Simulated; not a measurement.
**What ZrPbO3 (Pm-3m) distorts into**

Wanted: the energy along a soft mode of ZrPbO3 (Pm-3m) and the structure at the end.

Main program and level: unnamed code; DFT PBEsol, scalar-relativistic, plane waves, PAW; PAW set soft_1.

### 1. Set-up

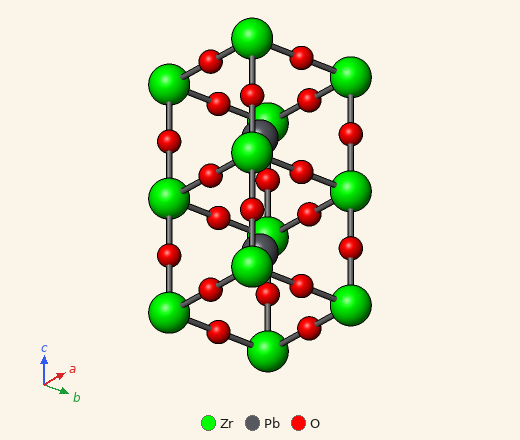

Start, viewed from a free direction; zirconium green, lead dark grey, oxygen red. 1×1×2 cells are drawn. Some periodic images of atoms are drawn too.

As a file:

```cif
data_structure
_symmetry_space_group_name_H-M 'Pm-3m'
_symmetry_Int_Tables_number 221
_cell_length_a 4.1412
_cell_length_b 4.1412
_cell_length_c 4.1412
_cell_angle_alpha 90.000
_cell_angle_beta 90.000
_cell_angle_gamma 90.000
_cell_volume 71.02
loop_
_atom_site_label
_atom_site_type_symbol
_atom_site_symmetry_multiplicity
_atom_site_Wyckoff_symbol
_atom_site_fract_x
_atom_site_fract_y
_atom_site_fract_z
_atom_site_occupancy
Zr1 Zr 1 a 0.00000 0.00000 0.00000 1
Pb1 Pb 1 b 0.50000 0.50000 0.50000 1
O1 O 3 d 0.50000 0.00000 0.00000 1
```

### 2. Response at finite wavevector

The cell comes from relaxations at this level that are not shown. Stability and thermal properties need the whole zone. Linear response on a 2×2×2 q mesh gives force constants as far as a supercell of that size would, and the tensors from the zone-centre run are typed in so that the long-range dipole term is interpolated apart.

Contents of input.yaml:

```yaml
crystal:
  lattice:
    - [4.1411716751, 0.0, 0.0]
    - [0.0, 4.1411716751, 0.0]
    - [0.0, 0.0, 4.1411716751]
  atoms:
    - { symbol: Zr, position: [0.0, 0.0, 0.0] }
    - { symbol: Pb, position: [0.5, 0.5, 0.5] }
    - { symbol: O, position: [0.5, 0.0, 0.0] }
    - { symbol: O, position: [0.0, 0.0, 0.5] }
    - { symbol: O, position: [0.0, 0.5, 0.0] }
kpoints:
  mp_grid: { grid: [12, 12, 12] }
hamiltonian:
  xc: pbesol
  pseudopotentials: { kind: paw, paw: { folder: soft_1 }, xc_functional: pbe }
scf:
  occupations: { method: fixed }
output:
  eigenvalues: true
phonons:
  method: dfpt
  qmesh: [2, 2, 2]
  temperatures: { t_max: 1000, t_step: 50 }
  qpath:
    path:
      - [[0.0, 0.0, 0.0], [0.0, 0.5, 0.0], [0.5, 0.5, 0.0], [0.0, 0.0, 0.0], [0.5, 0.5, 0.5], [0.0, 0.5, 0.0]]
      - [[0.5, 0.5, 0.5], [0.5, 0.5, 0.0]]
    npoints: 10
  non_analytic_term:
    high_frequency_dielectric_tensor: [[6.951, 0.0, 0.0], [0.0, 6.951, 0.0], [0.0, 0.0, 6.951]]
    born_effective_charges:
      - { species: Zr, tensor: [[5.9281, 0.0, 0.0], [0.0, 5.9281, 0.0], [0.0, 0.0, 5.9281]] }
      - { species: Pb, tensor: [[3.9135, 0.0, 0.0], [0.0, 3.9135, 0.0], [0.0, 0.0, 3.9135]] }
      - { species: O, tensor: [[-4.9007, 0.0, 0.0], [0.0, -2.4705, 0.0], [0.0, 0.0, -2.4705]] }
      - { species: O, tensor: [[-2.4705, 0.0, 0.0], [0.0, -2.4705, 0.0], [0.0, 0.0, -4.9007]] }
      - { species: O, tensor: [[-2.4705, 0.0, 0.0], [0.0, -4.9007, 0.0], [0.0, 0.0, -2.4705]] }
    source: "zone-centre run at this cell"
```

Started as:

```console
$ dft run input.yaml --threads 4 --pin off --max-ram 10240MiB --backend cpu --events-out ev --progress --plain --runs-dir out
```

Numbers of over 12 decimals in the logs are rounded to 6 here.

The program printed:

```text
Engine: dft, x86_64-unknown-linux-gnu
Pseudopotentials: kind: paw
Pseudopotential: Zr, paw, valence charge 12, recommended cutoff 420 eV (normal), soft_1/Zr.paw
Pseudopotential: Pb, paw, valence charge 14, recommended cutoff 420 eV (normal), soft_1/Pb.paw
Pseudopotential: O, paw, valence charge 6, recommended cutoff 420 eV (normal), soft_1/O.paw
Functional definition: PBEsol
  exchange = pbesol_x
  correlation = pbesol_c
Crystal: 5 atoms, lattice volume = 71.018 Å³
Basis set: ecut = 420 eV, 1357 PW (Γ), exchange–correlation on 60×60×60 points (8 copies of the dense FFT grid, shifted against one another)
Bands: 27, of which v1, the nominal top of the filled ones, is band 22 counted from 1 (21 counted from 0)
Symmetry: 48 space group operations
k-points: 84 of 1728
Non-local potential: Zr, projectors of the file, l = 0: 3, l = 1: 2, l = 2: 2, l = 3: 1
Non-local potential: Pb, projectors of the file, l = 0: 2, l = 1: 2, l = 2: 2, l = 3: 1
Non-local potential: O, projectors of the file, l = 0: 2, l = 1: 2, l = 2: 1
PAW form: soft (Blöchl's): semilocal exchange-correlation on the pseudo side does not see the compensation charge
PAW frozen core: Zr, regenerated for the run's functional, and the local potential with it (the file was generated under x = pbe(κ = 0.804, μ = 0.219515), c = pbe(β = 0.066725))
PAW frozen core: Pb, regenerated for the run's functional, and the local potential with it (the file was generated under x = pbe(κ = 0.804, μ = 0.219515), c = pbe(β = 0.066725))
PAW frozen core: O, regenerated for the run's functional, and the local potential with it (the file was generated under x = pbe(κ = 0.804, μ = 0.219515), c = pbe(β = 0.066725))
PAW one-centre angular grid: Zr, 590 points (default); XC on 64 Gauss nodes
PAW one-centre angular grid: Pb, 590 points (default); XC on 64 Gauss nodes
PAW one-centre angular grid: O, 110 points (default); XC on 64 Gauss nodes
Initial density: superposition of atomic densities (chi_scale 0.1, normalization cell, long waves kept (reshape's long-wave potential 0.00 eV rms))
Initial wavefunctions: pseudopotential atomic-orbital guess
Functional: x = pbesol(κ = 0.804, μ = 0.123457), c = pbesol(β = 0.046)
SCF iter   1: F=—  HF=-17574.414844 eV  |F-HF|=—  |Δ(HF+E_count)|=         —  Δρ=5.49e-2  dr2=3.89e0  ethr=3.10e-3  ⟨swp⟩=4.5  Hψ=8843  notcnv=0  defer=203
preconditioner: auto → Resta (q_TF=auto, 2.519 Å⁻¹)  ε∞=4.4  [insulator: Δε(μ)=2.444 eV  Ē_g=15.576 eV  n_scr=18 (ndim 8)  ℏωp=28.6 eV  f_vac=0.000  ε∞_Penn≈4.4]
SCF iter   2: F=—  HF=-17573.480644 eV  |F-HF|=—  |Δ(HF+E_count)|=   9.34e-1  Δρ=3.20e-2  dr2=1.16e0  ethr=3.10e-3  ⟨swp⟩=3.0  Hψ=4370  notcnv=0  defer=177
SCF iter   3: F=—  HF=-17573.110911 eV  |F-HF|=—  |Δ(HF+E_count)|=   3.70e-1  Δρ=1.49e-2  dr2=1.75e-1  ethr=2.64e-3  ⟨swp⟩=3.1  Hψ=4318  notcnv=0  defer=201
SCF iter   4: F=—  HF=-17573.072244 eV  |F-HF|=—  |Δ(HF+E_count)|=   3.87e-2  Δρ=4.63e-3  dr2=9.03e-3  ethr=3.98e-4  ⟨swp⟩=2.8  Hψ=3848  notcnv=0  defer=238
SCF iter   5: F=—  HF=-17573.071594 eV  |F-HF|=—  |Δ(HF+E_count)|=   6.50e-4  Δρ=7.38e-4  dr2=4.02e-4  ethr=2.05e-5  ⟨swp⟩=2.0  Hψ=3461  notcnv=0  defer=242
SCF iter   6: F=—  HF=-17573.071724 eV  |F-HF|=—  |Δ(HF+E_count)|=   1.30e-4  Δρ=1.70e-4  dr2=2.00e-5  ethr=9.13e-7  ⟨swp⟩=3.3  Hψ=4265  notcnv=0  defer=241
SCF iter   7: F=—  HF=-17573.071724 eV  |F-HF|=—  |Δ(HF+E_count)|=   5.31e-7  Δρ=4.23e-5  dr2=1.39e-6  ethr=4.55e-8  ⟨swp⟩=2.1  Hψ=3192  notcnv=0  defer=198
SCF iter   8: F=—  HF=-17573.071725 eV  |F-HF|=—  |Δ(HF+E_count)|=   5.58e-7  Δρ=5.54e-6  dr2=2.37e-8  ethr=3.16e-9  ⟨swp⟩=2.0  Hψ=2985  notcnv=0  defer=95
SCF iter   9: F=—  HF=-17573.071725 eV  |F-HF|=—  |Δ(HF+E_count)|=   1.40e-8  Δρ=1.33e-6  dr2=1.30e-9  ethr=5.40e-11  ⟨swp⟩=2.0  Hψ=3454  notcnv=0  defer=95
SCF iter  10: F=—  HF=-17573.071725 eV  |F-HF|=—  |Δ(HF+E_count)|=  4.62e-10  Δρ=1.49e-7  dr2=1.23e-11  ethr=2.95e-12  ⟨swp⟩=2.0  Hψ=3271  notcnv=0  defer=95
SCF iter  11: F=-17573.071725 eV  HF=-17573.071725 eV  |F-HF|=3.64e-12  |Δ(HF+E_count)|=  3.64e-12  Δρ=2.19e-8  dr2=2.04e-13  ethr=1.00e-12  ⟨swp⟩=11.3  Hψ=12683  notcnv=0
SCF 1 converged in 11 iterations: F = -17573.071725 eV  dr2 = 2.04e-13
  greatest PAW one-centre occupation: 0.997 electrons in one spin orbital (limit 2), on the Zr atom at site 0 (counted from 0), in its partial waves of l = 0
NSCF: frozen V_eff on 84 k-points
NSCF: frozen V_eff on 343 k-points
DFPT response loops at q = (0, 0, 0) (fractional): preconditioner auto → none (the input reference at scf.mixing.eps_inf says where Resta's filter doesn't serve); β = 0.50; Broyden in place of MSR1
NSCF: frozen V_eff on 686 k-points
DFPT response loops at q = (0, 0, -0.5) (fractional): preconditioner auto → Resta (q_TF=auto, 2.519 Å⁻¹)  ε∞=5.1 (no band partly filled); β = 1.00, the filter's whole step (`scf.mixing.beta` (0.50) is not read by the response loops at its default; to damp them type it under 1.00, their step now; it binds the ground state too); Broyden in place of MSR1
NSCF: frozen V_eff on 686 k-points
DFPT response loops at q = (0, -0.5, -0.5) (fractional): mixed as the last ones told, above
NSCF: frozen V_eff on 686 k-points
DFPT response loops at q = (-0.5, -0.5, -0.5) (fractional): mixed as the last ones told, above
SCF converged after 11 iterations
Free energy (F): -17573.071725 eV
Harris-Foulkes:  -17573.071725 eV  (|F-HF|=3.64e-12)
Internal energy: -17573.071725 eV  (E = F + TS)
E sigma→0 (E₀):  -17573.071725 eV
Fermi energy:    9.664449 eV
--- Per-component energies (eV) ---
  E_band       = -118.135899
  E_kinetic    = 1111.892363
  E_local      = -2420.942356  (includes V_loc(G=0)·N_el)
  E_nonlocal   = 538.296084
  E_hartree    = 867.577636
  E_xc         = -572.603390
  E_vxc        = -595.719683  (∫ρ·V_xc dr)
  E_paw        = -13617.971639  (= ΣΔE_a)
  E_vpaw       = -486.819897  (= ΣTr[D̂ρ^β])
  E_aug_tail   = 0.002322  (compensation charges beyond the density's cutoff)
  E_ewald      = -3479.656500
  E_core_change = 0.333755  (= ΣΔE_core)
  E_smearing   = -0.000000  (= −TS)
  E_closure    = 0.000000  (closes the sum)
  Σ components = -17573.071725   (vs F -17573.071725, Δ=0.00e0)
--- Band table (eV; the first three rows and the last of 84) ---
  k-point 0: bands = [... 18 lower, 8.6310, 9.2824, 9.2824, 9.2824, 13.3653, 13.3653, 13.3653, 16.1530, ... 1 higher]
  k-point 1: bands = [... 18 lower, 8.6135, 9.0758, 9.2666, 9.2666, 13.3683, 13.5108, 13.5108, 15.7170, ... 1 higher]
  k-point 2: bands = [... 18 lower, 8.5662, 8.6737, 9.2409, 9.2409, 13.3765, 13.8863, 13.8863, 14.8371, ... 1 higher]
  k-point 83: bands = [... 18 lower, 6.1206, 9.6389, 9.6389, 9.6389, 15.3543, 15.3543, 15.3543, 16.9514, ... 1 higher]
--- Phonons (Γ-DFPT): 4 representative perturbations + reference (Σ response iterations 13) ---
  ASR residual: 6.259e-5 → 0.000e0 eV/Å²; symmetrization residual: 2.678e-6 eV/Å²
  ASR residual per site (eV/Å²): 6.26e-5 3.39e-6 1.73e-5 1.73e-5 1.73e-5
  Γ frequencies (cm⁻¹): -134.27 -134.27 -134.27 0.00 0.00 0.00 70.44 70.44 70.44 153.95 153.95 153.95 548.86 548.86 548.86
--- Phonons (arbitrary-q DFPT): 4 irreducible q on the 2×2×2 mesh ---
  q = [0.0000, 0.0000, 0.0000] (star 1, of the zone-centre solve; hermiticity 3.43e-7, symmetrization 6.55e-13): -134.27 -134.27 -134.27 -0.00 0.00 0.00 70.44 70.44 70.44 153.95 153.95 153.95 548.86 548.86 548.86
  q = [0.0000, 0.0000, -0.5000] (star 3, 9 solved perturbations in 2646 linear systems a pass and spin channel, the states on 343 of 1728 k-point pairs; hermiticity 1.20e-7, symmetrization 1.00e-13): -54.79 -54.79 53.57 53.57 90.46 129.57 139.43 139.43 194.84 194.84 206.16 379.12 543.62 543.62 748.29
  q = [0.0000, -0.5000, -0.5000] (star 3, 9 solved perturbations in 2646 linear systems a pass and spin channel, the states on 343 of 1728 k-point pairs; hermiticity 1.57e-7, symmetrization 1.38e-13): -176.79 -89.61 -89.61 -15.84 117.08 142.43 142.43 212.01 212.01 308.38 308.38 352.23 537.11 601.76 803.51
  q = [-0.5000, -0.5000, -0.5000] (star 1, 4 solved perturbations in 931 linear systems a pass and spin channel, the states on 343 of 1728 k-point pairs; hermiticity 1.86e-7, symmetrization 3.16e-13): -182.41 -182.41 -182.41 -52.06 -52.06 -52.06 294.96 294.96 294.96 297.36 297.36 297.36 591.63 591.63 833.95
  sum rule: each row above includes the acoustic sum rule's correction from the zone centre's row sums; it moved no ω² by more than (0.54 cm⁻¹)²
  mesh force constants: q→R imaginary residual 1.23e-17; ASR residual 6.259e-5 → 0.000e0 eV/Å²; symmetrization residual 1.243e-14 eV/Å²
  interpolated dispersion: 63 rows × 15 modes
  density of states and harmonic sums: on the 16×16×16 q-mesh, interpolated from the force constants of a 2×2×2 supercell (with the dipole–dipole term of supplied tensors)
  largest difference from the sums on the solved wave vectors: F 1.68e-2 eV, S 2.55e-5 and C_V 6.26e-6 eV/K
  zero-point energy: 0.215758 eV/cell   skipped modes (ω ≤ 0): 616, of them read as no rigid motion or as one in doubt: 613 (3.728e0 modes/cell left out, lowest -182.41 cm⁻¹)   left out of the sums: 2.49e-1 of the cell's modes: C_V's classical limit lies that fraction below 3 k_B per atom; for a crystal, a wire or a layer, F and S can be off by more, and a phonons.interpolated_qmesh denser along its periods is the remedy for the sampling
```

The job ended after 5.5 min (4 threads of Intel Xeon Platinum 8259CL at 2.50GHz (Skylake/Cascade Lake), shared host; peak memory 1.8 GiB).

Numbers from this step:

```yaml
gap_on_the_k_mesh: 2.340 eV
volume_per_atom: 14.20 Å³
sum_rule_residual_before_enforcement: 6.26e-5 eV/Å²
lowest_frequency_on_the_path: -182.4 cm⁻¹
point_group: m-3m
highest_frequency_on_the_path_or_at_a_solved_wavevector: 834 cm⁻¹
highest_optical_mode_at_the_zone_centre_no_lo_to_term: 548.9 cm⁻¹
lowest_optical_zone_centre_mode: -134.3 cm⁻¹
lowest_mode_on_the_q_mesh_acoustic_modes_at_gamma_apart: -182.4 cm⁻¹
```

Frequencies (cm⁻¹) solved at each irreducible wavevector; negative means imaginary. Frequencies by wavevector, by row:

```csv
q in reciprocal lattice units,star,mode 1,mode 2,mode 3,mode 4,mode 13,mode 14,mode 15
0 0 0,1,-134.3,-134.3,-134.3,0,548.9,548.9,548.9
0 0 -0.5,3,-54.8,-54.8,53.6,53.6,543.6,543.6,748.3
0 -0.5 -0.5,3,-176.8,-89.6,-89.6,-15.8,537.1,601.8,803.5
-0.5 -0.5 -0.5,1,-182.4,-182.4,-182.4,-52.1,591.6,591.6,834
```

Interpolated from a 2×2×2 q mesh, rough between the solved points, with the LO-TO term (at Γ the limit along the path; where Γ stands inside the path, tables give the limit on arrival). Phonon branches along the path, in cm⁻¹:

```csv
point,branch 1,branch 2,branch 3,branch 4,branch 12,branch 13,branch 14,branch 15
Γ,-134,-134,0,0,323,549,549,684
X,-55,-55,54,54,379,544,544,748
M,-177,-90,-90,-16,352,537,602,804
Γ,-134,-134,0,0,323,549,549,684
R,-182,-182,-182,-52,297,592,592,834
X,-55,-55,54,54,379,544,544,748
jump to R,-182,-182,-182,-52,297,592,592,834
M,-177,-90,-90,-16,352,537,602,804
```

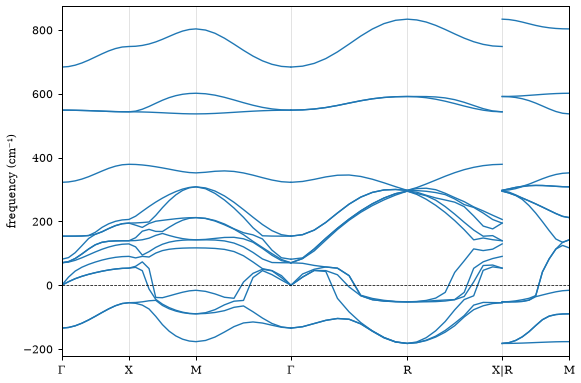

Phonon branches along the path.

Symmetry leaves 4 wavevectors to solve. The lowest mode among them, the acoustic zeros apart, lies at q = (-0.5, -0.5, -0.5) and is imaginary, 182.4i cm⁻¹, so the energy falls along it.

### 3. The mode frozen in, largest atomic shift 0 Å

The mode followed lies at q = (0, -0.5, -0.5) with frequency 176.8i cm⁻¹, one of the unstable modes though not the softest. At small amplitude the distorted cell has space group no. 127 by a symmetry search on the positions. The undistorted cell that holds it gives the zero of energy on the same k mesh.

System of this step: ZrPbO3. It takes space group Pm-3m (No. 221, cubic). Conventional cell: a = 4.141 Å, b = 4.141 Å, c = 4.141 Å, α = 90.00°, β = 90.00°, γ = 90.00°. Zr has 6 O at 2.07 Å nearest. Nearest to Pb lie 12 O at 2.93 Å. Nearest to O lie 2 Zr at 2.07 Å. Nearest to O lie 2 Zr at 2.07 Å. Farther neighbours and most contacts between anions are not listed.

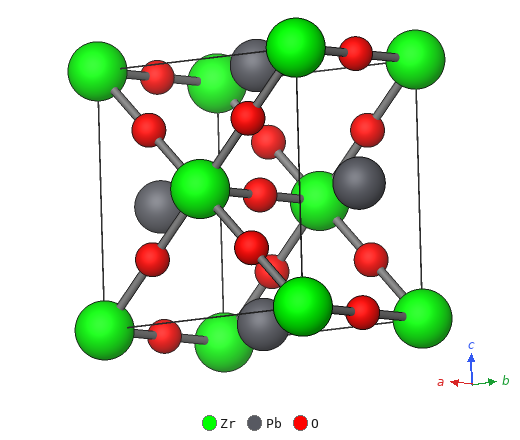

The cell of this step (zirconium green, lead dark grey, oxygen red). Some periodic images of atoms are drawn too.

Contents of input.yaml:

```yaml
crystal:
  lattice:
    - [-4.1411716751, 0.0, 0.0]
    - [0.0, -4.1411716751, -4.1411716751]
    - [0.0, -4.1411716751, 4.1411716751]
  atoms:
    - { symbol: Zr, position: [0.0, 0.5, 0.5] }
    - { symbol: Zr, position: [0.0, 0.0, 0.0] }
    - { symbol: Pb, position: [0.5, 0.0, 0.5] }
    - { symbol: Pb, position: [0.5, 0.5, 0.0] }
    - { symbol: O, position: [0.5, 0.5, 0.5] }
    - { symbol: O, position: [0.5, 0.0, 0.0] }
    - { symbol: O, position: [0.0, 0.25, 0.75] }
    - { symbol: O, position: [0.0, 0.75, 0.25] }
    - { symbol: O, position: [0.0, 0.25, 0.25] }
    - { symbol: O, position: [0.0, 0.75, 0.75] }
kpoints:
  mp_grid: { grid: [8, 6, 6] }
hamiltonian:
  xc: pbesol
  pseudopotentials: { kind: paw, paw: { folder: soft_1 }, xc_functional: pbe }
scf:
  occupations: { method: gaussian, width: 0.02 }
output:
  forces: true
  stress: true
  eigenvalues: true
```

The program printed:

```text
[...]
Crystal: 10 atoms, lattice volume = 142.036 Å³
Basis set: ecut = 420 eV, 2729 PW (Γ), exchange–correlation on 60×80×80 points (8 copies of the dense FFT grid, shifted against one another)
Bands: 54, of which v1, the nominal top of the filled ones, is band 44 counted from 1 (43 counted from 0)
Symmetry: 32 space group operations
[...]
k-points: 50 of 288
[...]
k-point 0: bands = [... 40 lower, 9.2824, 9.2824, 9.2824, 9.6645, 13.3653, 13.3653, 13.3653, 13.9817, ... 4 higher]
  k-point 1: bands = [... 40 lower, 9.0223, 9.1070, 9.2473, 9.5552, 13.4937, 13.5343, 13.6419, 13.8723, ... 4 higher]
  k-point 2: bands = [... 40 lower, 8.9340, 8.9852, 9.1626, 9.2879, 13.4797, 13.8323, 13.9737, 14.0836, ... 4 higher]
  k-point 49: bands = [... 40 lower, 8.9125, 8.9125, 9.6645, 9.6645, 13.9818, 13.9818, 14.1125, 14.1125, ... 4 higher]
[key lines of the parts left out:]
SCF converged after 7 iterations
Free energy (F): -35146.143332 eV
Fermi energy:    10.834220 eV
P = ⅓ Tr σ = -0.0044 GPa (-0.044 kbar)
```

Elapsed: 5.8 s, on 4 threads; peak memory 0.72 GiB.

This step gave:

| Quantity | Value |
| --- | --- |
| pressure | -0.004419 GPa |
| gap on the k-mesh | 2.339 eV |
| energy from the undistorted cell | 0 meV/atom |

At this level the gap is 2.34 eV on the k-mesh of the self-consistent run, which can miss the band edges.

### 4. The mode frozen in, largest atomic shift 0.45 Å

The atoms are moved along the unstable eigenvector, the largest shift by 0.45 Å, with the cell fixed.

input.yaml, the sections that differ from step 3:

```yaml
crystal:
  lattice:
    - [-4.1411716751, 0.0, 0.0]
    - [0.0, -4.1411716751, -4.1411716751]
    - [0.0, -4.1411716751, 4.1411716751]
  atoms:
    - { symbol: Zr, position: [0.0, 0.5, 0.5] }
    - { symbol: Zr, position: [0.0, 0.0, 0.0] }
    - { symbol: Pb, position: [0.5, 0.0, 0.5] }
    - { symbol: Pb, position: [0.5, 0.5, 0.0] }
    - { symbol: O, position: [0.5, 0.5, 0.5] }
    - { symbol: O, position: [0.5, 0.0, 0.0] }
    - { symbol: O, position: [0.0, 0.1956675507, 0.6956675507] }
    - { symbol: O, position: [0.0, 0.8043324493, 0.3043324493] }
    - { symbol: O, position: [0.0, 0.3043324493, 0.1956675507] }
    - { symbol: O, position: [0.0, 0.6956675507, 0.8043324493] }
# kpoints, hamiltonian, scf, output: as in step 3
```

The program printed:

```text
[...]
Crystal: 10 atoms, lattice volume = 142.036 Å³
Basis set: ecut = 420 eV, 2729 PW (Γ), exchange–correlation on 60×80×80 points (8 copies of the dense FFT grid, shifted against one another)
Bands: 54, of which v1, the nominal top of the filled ones, is band 44 counted from 1 (43 counted from 0)
Symmetry: 16 space group operations
[...]
k-points: 50 of 288
[...]
k-point 0: bands = [... 40 lower, 9.0458, 9.1279, 9.1279, 9.3252, 13.1310, 13.1310, 13.4380, 14.1450, ... 4 higher]
  k-point 1: bands = [... 40 lower, 8.8309, 8.9666, 9.0180, 9.4586, 13.2381, 13.2522, 13.5875, 13.8930, ... 4 higher]
  k-point 2: bands = [... 40 lower, 8.7886, 8.9492, 9.2059, 9.5259, 13.4840, 13.5563, 13.5784, 13.7704, ... 4 higher]
  k-point 49: bands = [... 40 lower, 8.6826, 8.6826, 9.7562, 9.7562, 13.1219, 13.1219, 14.9318, 14.9318, ... 4 higher]
[key lines of the parts left out:]
SCF converged after 8 iterations
Free energy (F): -35146.418463 eV
Fermi energy:    11.105480 eV
P = ⅓ Tr σ = -2.5151 GPa (-25.151 kbar)
```

Wall time 6.2 s (4 threads); peak memory 0.71 GiB; 22 s of CPU time.

This step gave:

```yaml
pressure: -2.515 GPa
gap_on_the_k_mesh: 1.998 eV
energy_from_the_undistorted_cell: -27.51 meV/atom
```

The energy, extrapolated to zero smearing, is -27.51 meV/atom against the undistorted cell.

The run ends at a pressure of -2.52 GPa, with forces up to 0.13 eV/Å.

### 5. Energy along the mode, all amplitudes (two of the runs are shown above)

An imaginary frequency means negative curvature, so the energy should fall and then rise again as anharmonic terms take over.

Numbers from this step:

* depth at the lowest point sampled: 27.51 meV/atom
* largest atomic shift at that point: 0.45 Å

Table of energy from the parent by largest atomic shift:

```csv
largest atomic shift (Å),energy from the parent (meV/atom)
0.000,0
0.040,-0.585
0.080,-2.29
0.140,-6.67
0.220,-14.6
0.320,-24.4
0.450,-27.5
0.600,0.077
```

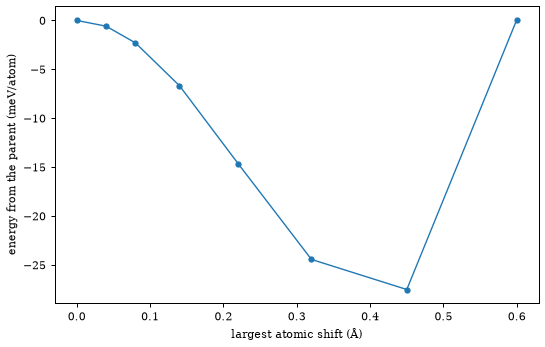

Energy from the parent, plotted against largest atomic shift.

Displacement at unit largest shift by atom:

```csv
atom,x (Å),y (Å),z (Å),size
Zr1,0.00,0.00,0.00,0.00
Zr2,0.00,0.00,0.00,0.00
Pb3,0.00,0.00,0.00,0.00
Pb4,0.00,0.00,0.00,0.00
O5,0.00,0.00,0.00,0.00
O6,0.00,0.00,0.00,0.00
O7,0.00,1.00,0.00,1.00
O8,0.00,-1.00,0.00,1.00
O9,0.00,0.00,-1.00,1.00
O10,0.00,0.00,1.00,1.00
```

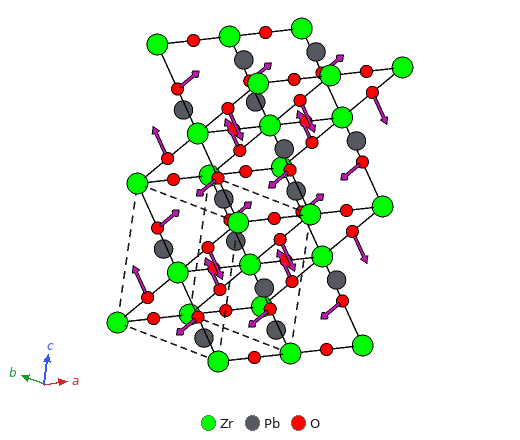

Displacement at unit largest shift as arrows, the longest 1 Å. 2×1×2 cells are drawn. Some periodic images of atoms are drawn too.

The lowest of the steps tried is at 0.45 Å, 27.5 meV/atom below the parent; the bottom of the well need not coincide with a step.

(Part 1 of 2 ends here.)

[Logs are printed without paths, hosts, clocks, repeated set-up lines and the standing remarks that a program may print on its own settings, such as how far it seeks lower states.]

[Hosts, paths, dates, database ids (printed as entryN), source tags and the programs' standing remarks are cut or masked in the printed files.]
